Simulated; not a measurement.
**ZrS: density, localisation and related maps**

Input file:

```
crystal:
  lattice:
    - [0.0, 2.6144917853, 2.6144917853]
    - [2.7975062103, 0.0, 2.6144917853]
    - [2.7975062103, 2.6144917853, 0.0]
  atoms:
    - { symbol: Zr, position: [-0.0040528376, 0.0040528376, 0.0040528376] }
    - { symbol: S, position: [0.5115318779, 0.4884681221, 0.4884681221] }
basis:
  ecutwfc: 420
kpoints:
  mp_grid: { grid: [14, 14, 14] }
hamiltonian:
  xc: pbe
  pseudopotentials: { kind: paw, paw: { folder: soft_1 } }
scf:
  occupations: { method: gaussian, width: 0.15 }
output:
  forces: true
  stress: true
  eigenvalues: true
  write_density: true
  write_potential: true
  elf: true
  volumetric_format: npy
```

Run with:

```sh
dft run input.yaml --threads 1 --pin off --max-ram 2048MiB --backend cpu --events-out ev --progress --plain --runs-dir out
```

Below, planes, directions and counts refer to the conventional cell (a = 3.70 Å, b = 3.70 Å, c = 5.60 Å, α = 90.00°, β = 90.00°, γ = 90.00°).

Space group I4mm; changed on purpose from its base cell (mode 4 frozen in at -0.060 Å, normal strain along x +0.0700); computed pressure about −6 GPa in this cell; PAW files of the earlier set (soft_1).

Level of theory: DFT PBE, scalar-relativistic, plane waves, PAW.

In a PAW calculation such maps are meaningful between the atoms, not at the nuclei.

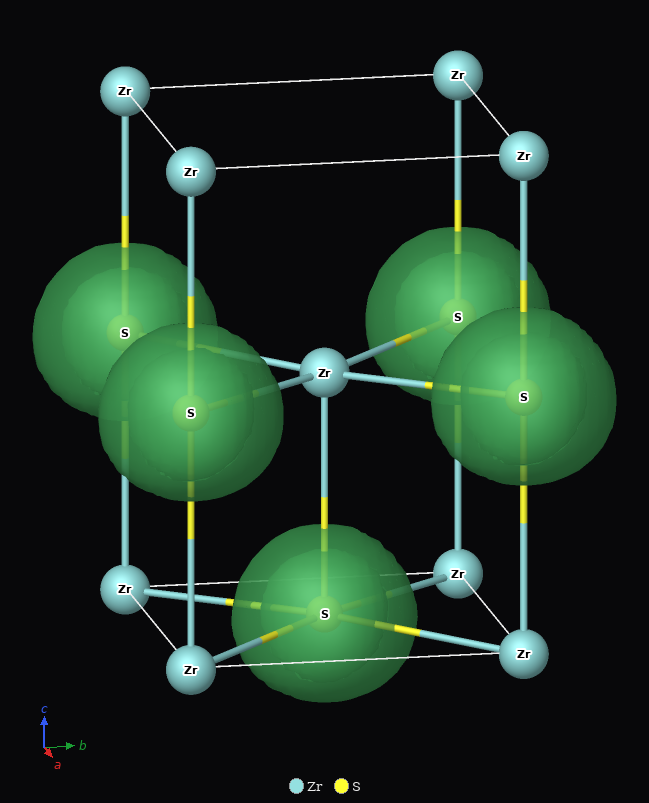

Figure 1. Isosurface of the ELF at 0.8 (green), seen slightly off an axis. Only the valence region is drawn (cores and ρ < 0.01 e/Å³ removed). Sticks mark near contacts.

Describe the localisation domains.

At this value the surface marks out two regions wrapped around S (the valence shell of each), counted in one cell of 4 atoms. Regions shared between cells count once.


Zr–S (2.62 Å): the ELF peaks at about 0.85 in the valence shell of S, 0.8 Å from its nucleus, and is about 0.25 at the midpoint; no localised pair shows between them. Zr–S (2.71 Å): the ELF peaks at about 0.85 in the valence shell of S, 0.8 Å from its nucleus, and is about 0.25 at the midpoint: no localised pair shows between them.

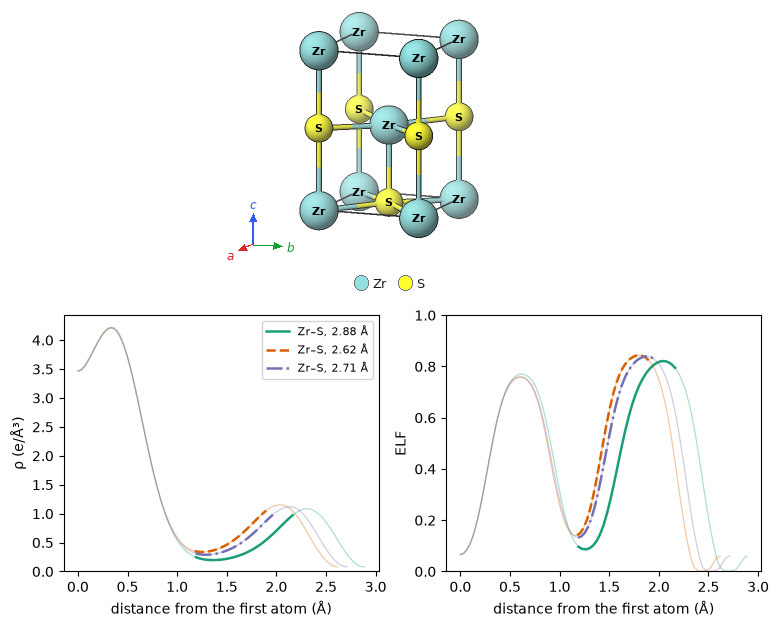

Figure 2. Valence electron density and ELF along straight lines between neighbouring atoms. Thin, pale parts lie inside the atomic spheres. The structure is drawn too.

Compare the contacts.

Zr–S (2.88 Å): ρ is about 0.2 e/Å³ halfway; the ELF peaks at about 0.80 in the valence shell of S, 0.8 Å from its nucleus, and drops to about 0.10 between the two atoms: no localised pair shows between them.
Zr–S (2.62 Å): ρ is about 0.34 e/Å³ halfway; the ELF peaks at about 0.85 in the valence shell of S, 0.8 Å from its nucleus, and is about 0.25 at the midpoint (no localised pair shows between them).
Zr–S (2.71 Å): ρ at the midpoint is about 0.3 e/Å³; the ELF peaks at about 0.85 in the valence shell of S, 0.8 Å from its nucleus, and is about 0.25 at the midpoint: no shared electron pair shows on this line.

Does the calculation give a band gap?

It is metallic or semimetallic at this level of theory: no gap opens.

Cost: the PBE single point behind this (2 atoms in its input) took 38 s of wall time on one thread of Arm Neoverse N1, with a peak memory of 0.43 GiB. The host was shared, and the program was a development build.
